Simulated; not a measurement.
# Geometry relaxation, with input and output: C4H12FInN2

C4H12FInN2, SMILES C[N](C)[In]([F])[N](C)C, computed with RKS PBE0-D4/def2-TZVP.

The geometry: GFN2-xTB start. Figures and captions count atoms from 1; the log counts them from 0 in places.

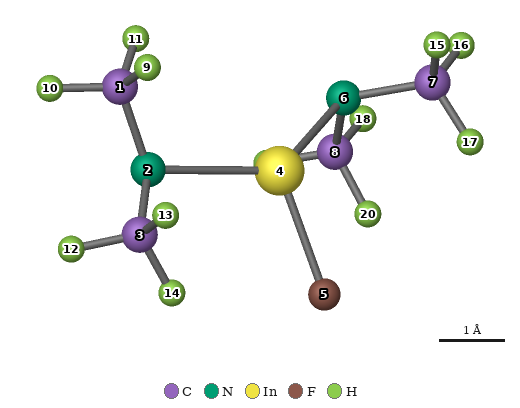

Figure 1. The starting structure (ball-and-stick view, seen at a tilt; atoms are numbered from 1 in the order of the input). Sticks mark near contacts. Bond lengths as drawn: C–H 1.09 to 1.10 Å, C–N 1.44 Å, F–In 2.05 Å and In–N 2.23 to 2.28 Å.

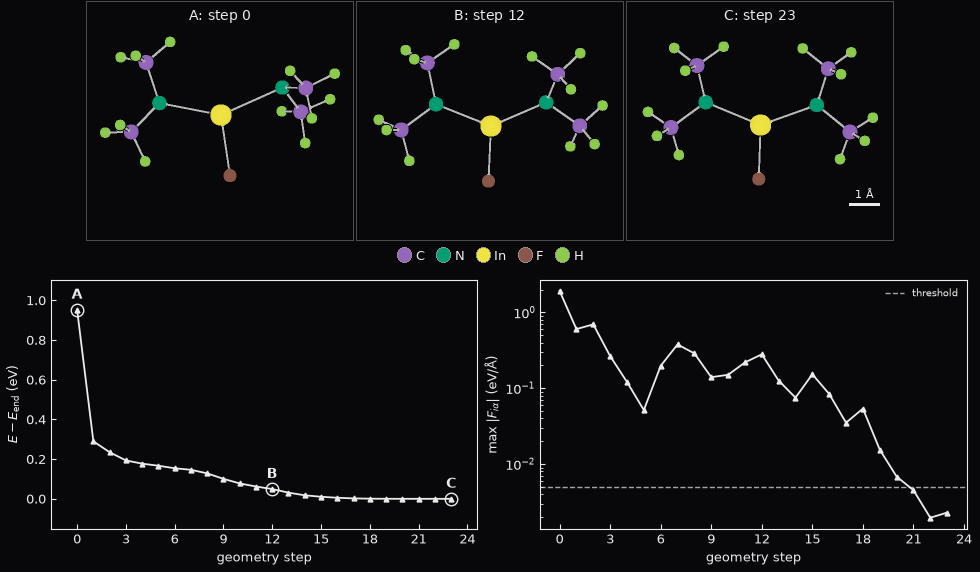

Figure 2. Frames of the relaxation (ball-and-stick view, seen on its broad side) above the curves, on which the letters mark them (the first geometry is step 0 here and step 1 in the log).

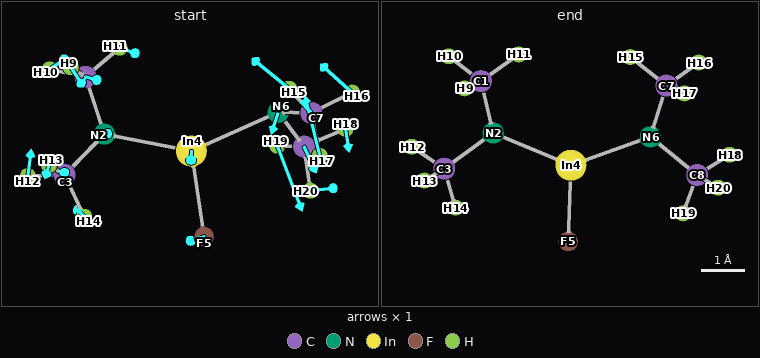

Figure 3. Before (left) and after (right) the relaxation, at one scale (ball-and-stick view, seen on its broad side). The teal arrows give the displacements, at true length. After 23 geometry steps the energy has fallen by 0.953 eV. The largest force component goes from 1.9 to 0.0023 eV/Å. H19 moves most after the best rigid fit: 1.99 Å. By element the largest moves are H 1.99 Å, F 1.64 Å, C 1.11 Å, In 0.72 Å, N 0.63 Å. Distances before and after: In4–N6 2.276 → 1.995 Å, N2–In4 2.234 → 1.995 Å, In4–F5 2.051 → 1.965 Å. Among the angles that change: In4–N6–C8 105.8° → 120.2°, In4–N6–C7 110.2° → 123.7°, C1–N2–In4 114.3° → 123.7°. (Atoms are counted from 1 in the order of the input.)

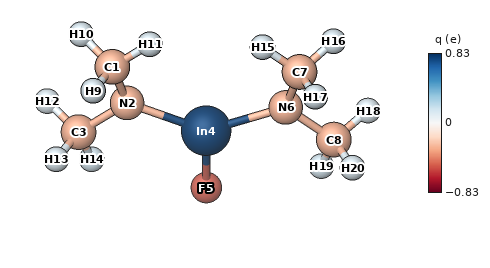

Figure 4. Mulliken charges, as the colour of each atom (ball-and-stick view, seen at a tilt; atoms are numbered from 1 in the order of the input; Mulliken charges depend strongly on the basis). By element: C −0.30 to −0.28, N −0.29, In +0.79, F −0.51 and H +0.11 to +0.16 e.

The input and output of the run follow.

## Input
```yaml
crystal:
  periodic: [false, false, false]
  atoms:
    - {symbol: C, position_ang: [1.764740, -1.819850, -1.355080]}
    - {symbol: N, position_ang: [1.197850, -0.536810, -1.664050]}
    - {symbol: C, position_ang: [2.137480, 0.346430, -2.294600]}
    - {symbol: In, position_ang: [0.186790, 0.461850, 0.059870]}
    - {symbol: F, position_ang: [-0.102510, 2.449140, -0.358140]}
    - {symbol: N, position_ang: [-1.485250, -0.135430, 1.483970]}
    - {symbol: C, position_ang: [-1.241960, 0.409730, 2.790980]}
    - {symbol: C, position_ang: [-2.690960, 0.398490, 0.915980]}
    - {symbol: H, position_ang: [2.725770, -1.760980, -0.822260]}
    - {symbol: H, position_ang: [1.940450, -2.355220, -2.295620]}
    - {symbol: H, position_ang: [1.052970, -2.394850, -0.760670]}
    - {symbol: H, position_ang: [2.315980, -0.005750, -3.317020]}
    - {symbol: H, position_ang: [3.110210, 0.391920, -1.781530]}
    - {symbol: H, position_ang: [1.703380, 1.346220, -2.347360]}
    - {symbol: H, position_ang: [-0.286820, 0.034030, 3.166840]}
    - {symbol: H, position_ang: [-2.039990, 0.077700, 3.464350]}
    - {symbol: H, position_ang: [-1.232020, 1.509700, 2.805630]}
    - {symbol: H, position_ang: [-3.538800, 0.108990, 1.546800]}
    - {symbol: H, position_ang: [-2.831980, -0.021300, -0.083440]}
    - {symbol: H, position_ang: [-2.685330, 1.495990, 0.845350]}
basis:
  gaussian: {orbitals: def2-TZVP}
hamiltonian: {xc: pbe0, dispersion: d4}
relax: {f_tol: 0.005, max_steps: 150}
```

Launch command:
```bash
dft run in.yaml --threads 4 --pin off --events-out ev --progress --plain --max-ram 66560MiB --backend cuda --devices 0, --max-vram 37GiB
```

## What the program printed
```
Functional definition: PBE0
  name "PBE0"
  cite "Adamo & Barone, J. Chem. Phys. 110, 6158 (1999) doi:10.1063/1.478522"
  cite "Perdew, Burke & Ernzerhof, Phys. Rev. Lett. 77, 3865 (1996) doi:10.1103/PhysRevLett.77.3865"
  parent pbe
  parameter a = 0.25
  parameter kappa = 0.804
  parameter beta = 0.06672455060314922
  exchange = (1 - a)*pbe_x(kappa = kappa, mu = beta*pi^2/3) + a*exact_x
  correlation = pbe_c(beta = beta)
2195 factors; their error is unknown
mean field evaluation 1: about -15184.0255 eV, gradient 1.0e2 eV
mean field evaluation 2: about -15116.2443 eV, gradient 1.9e2 eV
mean field evaluation 4: about -15205.8669 eV, gradient 1.8e1 eV
mean field evaluation 8: about -15206.4522 eV, gradient 3.6e-1 eV
mean field evaluation 16: about -15206.4916 eV, gradient 1.3e-3 eV
mean field -15206.49159679 eV, -558.8282588518 hartree, gradient 4.5e-5 eV, S^2 0.000000; 0 other end points of the search recorded, 0 dependent functions left out
the calculation of the forces begins
reference -15206.49165375 eV, -558.8282609452 hartree; 40, 40 occupied and 299, 299 virtual orbitals, 2195 factors
relax step   1: F+E_penalty+E_count = -15206.86520078 eV  Δ(F+E_penalty+E_count) = +0.000e0 eV  max|allowed force component| = 1.931e0 eV/Å  Δτ_max = 0.0000 Å  (35 SCF iters, accepted)
these checks for a lower state are left out or cut short: starts, cluster_reference, orbital_swaps, neighbouring_geometries, increment
2195 factors; their error is unknown
mean field -15207.14531399 eV, -558.8522825157 hartree, gradient 1.6e-5 eV, S^2 0.000000; 0 other end points of the search recorded, 0 dependent functions left out
[... from here on the field's lines of each further geometry are left out, up to the last ...]
relax step   2: F+E_penalty+E_count = -15207.52828614 eV  Δ(F+E_penalty+E_count) = -6.631e-1 eV  max|allowed force component| = 6.035e-1 eV/Å  Δτ_max = 0.1937 Å  (38 SCF iters, accepted)
relax step   3: F+E_penalty+E_count = -15207.58313951 eV  Δ(F+E_penalty+E_count) = -5.485e-2 eV  max|allowed force component| = 6.977e-1 eV/Å  Δτ_max = 0.1278 Å  (33 SCF iters, accepted)
relax step   4: F+E_penalty+E_count = -15207.62451450 eV  Δ(F+E_penalty+E_count) = -4.137e-2 eV  max|allowed force component| = 2.662e-1 eV/Å  Δτ_max = 0.2000 Å  (39 SCF iters, accepted)
relax step   5: F+E_penalty+E_count = -15207.64077981 eV  Δ(F+E_penalty+E_count) = -1.627e-2 eV  max|allowed force component| = 1.212e-1 eV/Å  Δτ_max = 0.1999 Å  (34 SCF iters, accepted)
relax step   6: F+E_penalty+E_count = -15207.65130837 eV  Δ(F+E_penalty+E_count) = -1.053e-2 eV  max|allowed force component| = 5.159e-2 eV/Å  Δτ_max = 0.1784 Å  (34 SCF iters, accepted)
relax step   7: F+E_penalty+E_count = -15207.66395234 eV  Δ(F+E_penalty+E_count) = -1.264e-2 eV  max|allowed force component| = 1.979e-1 eV/Å  Δτ_max = 0.1998 Å  (34 SCF iters, accepted)
relax step   8: F+E_penalty+E_count = -15207.67171855 eV  Δ(F+E_penalty+E_count) = -7.766e-3 eV  max|allowed force component| = 3.785e-1 eV/Å  Δτ_max = 0.1953 Å  (33 SCF iters, accepted)
relax step   9: F+E_penalty+E_count = -15207.68974398 eV  Δ(F+E_penalty+E_count) = -1.803e-2 eV  max|allowed force component| = 2.884e-1 eV/Å  Δτ_max = 0.0889 Å  (33 SCF iters, accepted)
relax step  10: F+E_penalty+E_count = -15207.71735218 eV  Δ(F+E_penalty+E_count) = -2.761e-2 eV  max|allowed force component| = 1.400e-1 eV/Å  Δτ_max = 0.1949 Å  (34 SCF iters, accepted)
relax step  11: F+E_penalty+E_count = -15207.74035975 eV  Δ(F+E_penalty+E_count) = -2.301e-2 eV  max|allowed force component| = 1.507e-1 eV/Å  Δτ_max = 0.1958 Å  (32 SCF iters, accepted)
relax step  12: F+E_penalty+E_count = -15207.75606319 eV  Δ(F+E_penalty+E_count) = -1.570e-2 eV  max|allowed force component| = 2.192e-1 eV/Å  Δτ_max = 0.1938 Å  (34 SCF iters, accepted)
relax step  13: F+E_penalty+E_count = -15207.76885404 eV  Δ(F+E_penalty+E_count) = -1.279e-2 eV  max|allowed force component| = 2.810e-1 eV/Å  Δτ_max = 0.1747 Å  (33 SCF iters, accepted)
relax step  14: F+E_penalty+E_count = -15207.78694106 eV  Δ(F+E_penalty+E_count) = -1.809e-2 eV  max|allowed force component| = 1.263e-1 eV/Å  Δτ_max = 0.0812 Å  (33 SCF iters, accepted)
relax step  15: F+E_penalty+E_count = -15207.80022209 eV  Δ(F+E_penalty+E_count) = -1.328e-2 eV  max|allowed force component| = 7.519e-2 eV/Å  Δτ_max = 0.1509 Å  (33 SCF iters, accepted)
relax step  16: F+E_penalty+E_count = -15207.80765951 eV  Δ(F+E_penalty+E_count) = -7.437e-3 eV  max|allowed force component| = 1.531e-1 eV/Å  Δτ_max = 0.1949 Å  (32 SCF iters, accepted)
relax step  17: F+E_penalty+E_count = -15207.81267955 eV  Δ(F+E_penalty+E_count) = -5.020e-3 eV  max|allowed force component| = 8.409e-2 eV/Å  Δτ_max = 0.0437 Å  (33 SCF iters, accepted)
relax step  18: F+E_penalty+E_count = -15207.81587857 eV  Δ(F+E_penalty+E_count) = -3.199e-3 eV  max|allowed force component| = 3.515e-2 eV/Å  Δτ_max = 0.0766 Å  (33 SCF iters, accepted)
relax step  19: F+E_penalty+E_count = -15207.81726901 eV  Δ(F+E_penalty+E_count) = -1.390e-3 eV  max|allowed force component| = 5.392e-2 eV/Å  Δτ_max = 0.0930 Å  (33 SCF iters, accepted)
relax step  20: F+E_penalty+E_count = -15207.81786888 eV  Δ(F+E_penalty+E_count) = -5.999e-4 eV  max|allowed force component| = 1.550e-2 eV/Å  Δτ_max = 0.0236 Å  (34 SCF iters, accepted)
relax step  21: F+E_penalty+E_count = -15207.81798529 eV  Δ(F+E_penalty+E_count) = -1.164e-4 eV  max|allowed force component| = 6.844e-3 eV/Å  Δτ_max = 0.0161 Å  (34 SCF iters, accepted)
relax step  22: F+E_penalty+E_count = -15207.81802441 eV  Δ(F+E_penalty+E_count) = -3.912e-5 eV  max|allowed force component| = 4.516e-3 eV/Å  Δτ_max = 0.0126 Å  (35 SCF iters, accepted)
relax step  23: F+E_penalty+E_count = -15207.81804627 eV  Δ(F+E_penalty+E_count) = -2.186e-5 eV  max|allowed force component| = 1.958e-3 eV/Å  Δτ_max = 0.0106 Å  (35 SCF iters, accepted)
the calculation of the forces begins
reference -15207.43043770 eV, -558.8627606187 hartree; 40, 40 occupied and 299, 299 virtual orbitals, 2195 factors
relax step  24: F+E_penalty+E_count = -15207.81805336 eV  Δ(F+E_penalty+E_count) = -7.096e-6 eV  max|allowed force component| = 2.291e-3 eV/Å  Δτ_max = 0.0096 Å  (35 SCF iters, accepted)
2195 factors; their error is unknown
mean field evaluation 192: about -15207.4304 eV, gradient 1.2e-5 eV
mean field -15207.43038394 eV, -558.8627586432 hartree, gradient 1.2e-5 eV, S^2 0.000000; 1 other end points of the search recorded, 0 dependent functions left out
the calculation of the forces begins
reference -15207.43043770 eV, -558.8627606187 hartree; 40, 40 occupied and 299, 299 virtual orbitals, 2195 factors
Total energy: -15207.81810712 eV, -558.8770072074 hartree
Atom 0 at     2.125270    -1.317129    -0.515625 Å, force     0.001452    -0.001232     0.000932 eV/Å
Atom 1 at     1.321867    -0.382101    -1.258448 Å, force    -0.001350     0.000472    -0.001853 eV/Å
Atom 2 at     1.991042     0.148705    -2.420484 Å, force    -0.000691     0.001430     0.000827 eV/Å
Atom 3 at    -0.270019     0.554127    -0.503734 Å, force    -0.001157    -0.000217     0.000060 eV/Å
Atom 4 at    -0.925491     1.935486    -1.737665 Å, force    -0.000467     0.001413    -0.000937 eV/Å
Atom 5 at    -1.549521     0.274140     1.001197 Å, force     0.000255     0.000314    -0.002291 eV/Å
Atom 6 at    -1.266235    -0.548125     2.147997 Å, force     0.000463    -0.000446     0.000876 eV/Å
Atom 7 at    -2.626120     1.208352     1.220166 Å, force     0.000937     0.000714    -0.000770 eV/Å
Atom 8 at     3.056716    -0.870248    -0.132727 Å, force     0.000400    -0.000560     0.000135 eV/Å
Atom 9 at     2.414763    -2.166906    -1.151303 Å, force     0.000041     0.000012     0.000354 eV/Å
Atom 10 at     1.578178    -1.724503     0.338097 Å, force     0.000436    -0.000240    -0.000263 eV/Å
Atom 11 at     2.243766    -0.660073    -3.121656 Å, force    -0.000682    -0.000414     0.001054 eV/Å
Atom 12 at     2.930797     0.663655    -2.166290 Å, force     0.000185    -0.000019     0.000117 eV/Å
Atom 13 at     1.351425     0.859111    -2.947499 Å, force    -0.000299     0.000031     0.000279 eV/Å
Atom 14 at    -0.469730    -1.266196     1.938160 Å, force     0.000069    -0.000251     0.000470 eV/Å
Atom 15 at    -2.156361    -1.125958     2.437346 Å, force    -0.000559    -0.000617     0.000377 eV/Å
Atom 16 at    -0.963162     0.038377     3.030039 Å, force     0.000432     0.000217     0.001188 eV/Å
Atom 17 at    -3.559041     0.673039     1.449607 Å, force    -0.000254    -0.001368    -0.000118 eV/Å
Atom 18 at    -2.800850     1.816412     0.330671 Å, force     0.000135     0.000436    -0.001181 eV/Å
Atom 19 at    -2.427293     1.889837     2.062151 Å, force     0.000654     0.000326     0.000745 eV/Å
Dipole moment:     0.279460    -0.390853     0.468503 e Å
```

## Trajectory as extended XYZ (Å, eV, eV/Å), 5 of the 24 frames kept, from step=1 to step=24
```
20
Properties=species:S:1:pos:R:3:forces:R:3 step=1 energy=-15206.86520
C     1.7647   -1.8198   -1.3551   -0.0819  -0.0534   0.0141
N     1.1979   -0.5368   -1.6641   -1.0389   0.9936   1.9308
C     2.1375    0.3464   -2.2946   -0.0294   0.1643  -0.0812
In    0.1868    0.4618    0.0599   -0.9208  -0.1570  -0.7661
F    -0.1025    2.4491   -0.3581    0.2775  -1.1115   0.2148
N    -1.4852   -0.1354    1.4840    1.6704  -0.0656  -1.1431
C    -1.2420    0.4097    2.7910    0.1881   0.1341  -0.0310
C    -2.6910    0.3985    0.9160    0.0906   0.2506  -0.2611
H     2.7258   -1.7610   -0.8223    0.0113  -0.1036   0.0146
H     1.9405   -2.3552   -2.2956    0.0681  -0.1317  -0.0520
H     1.0530   -2.3948   -0.7607    0.1088  -0.1902  -0.0113
H     2.3160   -0.0057   -3.3170    0.0964   0.0022  -0.1333
H     3.1102    0.3919   -1.7815    0.0325   0.0728  -0.0639
H     1.7034    1.3462   -2.3474    0.1748   0.0851  -0.1195
H    -0.2868    0.0340    3.1668   -0.0534   0.0601   0.1920
H    -2.0400    0.0777    3.4644   -0.0559  -0.0319   0.1319
H    -1.2320    1.5097    2.8056    0.0224   0.0520   0.1934
H    -3.5388    0.1090    1.5468   -0.1360  -0.0670   0.0187
H    -2.8320   -0.0213   -0.0834   -0.2358   0.0461   0.0028
H    -2.6853    1.4960    0.8454   -0.1889   0.0510  -0.0506
20
Properties=species:S:1:pos:R:3:forces:R:3 step=7 energy=-15207.66395
C     1.7012   -1.7107   -1.0315   -0.0163  -0.0288  -0.0204
N     1.3641   -0.3260   -1.2282   -0.0437   0.0685   0.0181
C     2.1991    0.3510   -2.1891    0.0105  -0.0468  -0.0062
In   -0.0665    0.6546   -0.2484    0.0481   0.1067  -0.1029
F    -0.2499    2.4523   -1.0625    0.0049  -0.1979   0.0824
N    -1.4161    0.0960    1.1557   -0.0457   0.0129   0.1136
C    -1.0516    0.1883    2.5560   -0.0178   0.1026  -0.0353
C    -2.7803    0.5254    0.9259   -0.0384   0.0745  -0.0222
H     2.7250   -1.8390   -0.6471   -0.0071   0.0141   0.0043
H     1.6423   -2.2693   -1.9802    0.0038   0.0256   0.0515
H     1.0182   -2.1937   -0.3269    0.0246   0.0388  -0.0146
H     2.1500   -0.1427   -3.1720   -0.0067   0.0179   0.0174
H     3.2566    0.3542   -1.8822   -0.0192   0.0080   0.0059
H     1.8785    1.3868   -2.3174    0.0145  -0.0147  -0.0070
H    -0.0297   -0.1680    2.7224   -0.0418   0.0182  -0.0214
H    -1.7178   -0.4470    3.1596    0.0178   0.0177  -0.0707
H    -1.1272    1.2127    2.9701    0.0263  -0.1525  -0.0649
H    -3.4625   -0.1033    1.5196    0.0345   0.0516  -0.0557
H    -3.0574    0.4009   -0.1297    0.0190   0.0349   0.1728
H    -2.9760    1.5777    1.2059    0.0327  -0.1511  -0.0448
20
Properties=species:S:1:pos:R:3:forces:R:3 step=13 energy=-15207.76885
C     1.9001   -1.5351   -0.7022    0.0545   0.0984  -0.0889
N     1.3554   -0.3006   -1.2175    0.0472  -0.1599   0.0608
C     2.1485    0.2940   -2.2627    0.0401   0.0496  -0.0677
In   -0.2649    0.6019   -0.4928   -0.0830   0.1193  -0.1095
F    -0.8472    2.0635   -1.6880    0.0584  -0.1605   0.1262
N    -1.5500    0.1965    0.9963    0.0281   0.0854   0.2367
C    -1.0569   -0.2635    2.2847    0.0106   0.1674  -0.0934
C    -2.7802    0.9602    1.1040    0.0793   0.1127  -0.0355
H     2.9026   -1.3980   -0.2569   -0.1228  -0.0005  -0.0686
H     2.0006   -2.2897   -1.5031   -0.0020   0.1083   0.0976
H     1.2545   -1.9668    0.0664   -0.0039   0.0145  -0.0004
H     2.2490   -0.3904   -3.1234    0.0046   0.0818   0.0935
H     3.1681    0.5345   -1.9120   -0.1017  -0.0176  -0.0683
H     1.6880    1.2201   -2.6268    0.0625  -0.1436   0.0522
H    -0.1370   -0.8567    2.1769   -0.1832   0.1364  -0.0278
H    -1.8053   -0.9124    2.7627    0.0154   0.0382  -0.0015
H    -0.8411    0.5659    2.9925   -0.0703  -0.2345  -0.2015
H    -3.5612    0.3271    1.5517    0.0195   0.0753  -0.0009
H    -3.1413    1.2804    0.1144    0.1648  -0.0896   0.2636
H    -2.6818    1.8691    1.7359   -0.0181  -0.2810  -0.1666
20
Properties=species:S:1:pos:R:3:forces:R:3 step=18 energy=-15207.81588
C     2.0796   -1.3611   -0.5433    0.0011   0.0171  -0.0150
N     1.3391   -0.3419   -1.2401    0.0095  -0.0352   0.0228
C     2.0286    0.1873   -2.3893    0.0077   0.0085  -0.0163
In   -0.2820    0.5601   -0.5147    0.0141   0.0100   0.0219
F    -0.9260    1.9534   -1.7402   -0.0052  -0.0067  -0.0047
N    -1.5540    0.2592    0.9947    0.0144  -0.0042   0.0141
C    -1.2176   -0.4970    2.1739   -0.0092   0.0011  -0.0177
C    -2.6632    1.1597    1.1938   -0.0038   0.0028   0.0007
H     3.0475   -0.9950   -0.1637   -0.0220  -0.0013  -0.0088
H     2.2957   -2.2117   -1.2077    0.0014   0.0136   0.0037
H     1.5183   -1.7530    0.3085    0.0007   0.0064  -0.0028
H     2.2240   -0.6062   -3.1263    0.0023   0.0083   0.0048
H     3.0015    0.6304   -2.1227   -0.0197  -0.0059  -0.0066
H     1.4319    0.9585   -2.8816    0.0112  -0.0154   0.0113
H    -0.3969   -1.1929    1.9820   -0.0057   0.0049  -0.0018
H    -2.0792   -1.0947    2.5062    0.0035   0.0038  -0.0010
H    -0.9220    0.1410    3.0226   -0.0059  -0.0034  -0.0093
H    -3.5689    0.5967    1.4636    0.0040   0.0094  -0.0010
H    -2.8784    1.7217    0.2826    0.0062  -0.0067   0.0110
H    -2.4781    1.8854    2.0017   -0.0047  -0.0072  -0.0054
20
Properties=species:S:1:pos:R:3:forces:R:3 step=24 energy=-15207.81805
C     2.1253   -1.3171   -0.5156    0.0015  -0.0012   0.0009
N     1.3219   -0.3821   -1.2584   -0.0014   0.0005  -0.0019
C     1.9910    0.1487   -2.4205   -0.0007   0.0014   0.0008
In   -0.2700    0.5541   -0.5037   -0.0012  -0.0002   0.0001
F    -0.9255    1.9355   -1.7377   -0.0005   0.0014  -0.0009
N    -1.5495    0.2741    1.0012    0.0003   0.0003  -0.0023
C    -1.2662   -0.5481    2.1480    0.0005  -0.0004   0.0009
C    -2.6261    1.2084    1.2202    0.0009   0.0007  -0.0008
H     3.0567   -0.8702   -0.1327    0.0004  -0.0006   0.0001
H     2.4148   -2.1669   -1.1513    0.0000   0.0000   0.0004
H     1.5782   -1.7245    0.3381    0.0004  -0.0002  -0.0003
H     2.2438   -0.6601   -3.1217   -0.0007  -0.0004   0.0011
H     2.9308    0.6637   -2.1663    0.0002   0.0000   0.0001
H     1.3514    0.8591   -2.9475   -0.0003   0.0000   0.0003
H    -0.4697   -1.2662    1.9382    0.0001  -0.0003   0.0005
H    -2.1564   -1.1260    2.4373   -0.0006  -0.0006   0.0004
H    -0.9632    0.0384    3.0300    0.0004   0.0002   0.0012
H    -3.5590    0.6730    1.4496   -0.0003  -0.0014  -0.0001
H    -2.8009    1.8164    0.3307    0.0001   0.0004  -0.0012
H    -2.4273    1.8898    2.0622    0.0007   0.0003   0.0007
```

## Key numbers

```csv
quantity,value
outcome,converged
total energy,−15207.8181 eV
mean-field energy,−15207.4304 eV
dispersion energy,−0.3877 eV
SCF solution under orbital rotations,stable
largest force (length of the vector) at the end,0.002 eV/Å
dipole moment,3.22 D
hardware,"4 CPU threads and a GPU, shared host"
wall time,54 s (CPU time 97 s)
peak memory,0.99 GiB
```

Hardware: one NVIDIA H100 GPU, with 4 threads of AMD EPYC 7R13. The machine and GPU were shared with other jobs. The program was a development build.
